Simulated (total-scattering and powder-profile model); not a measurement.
# What X-rays and neutrons weigh differently in BaSi₂

BaSi₂ (space group P4₃32, No. 212), with a = 6.760 Å (computed by DFT). Both functions were computed from this structure, cut at Q = 22 Å⁻¹.

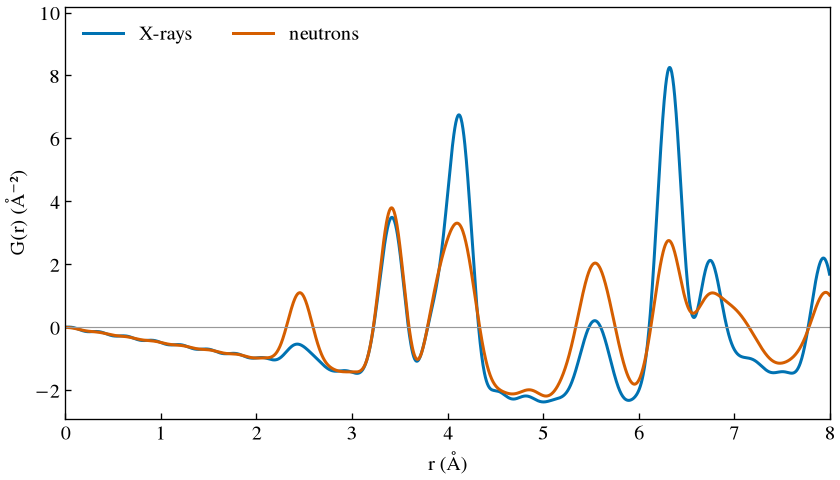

Every pair of atoms contributes at the same distance to both curves, but not with the same weight, since it counts by the product of what both atoms scatter. Ba–Ba pairs, nearest at 4.14 Å, have a weight of 4.00 with X-rays and 1.29 with neutrons (1 would be a pair of average scatterers). X-rays weigh atoms by their electrons (Ba 56 and Si 14), neutrons by nuclear scattering lengths (Ba 5.1 fm and Si 4.1 fm). Whether BaSi₂ takes this structure at room conditions isn't tested here.
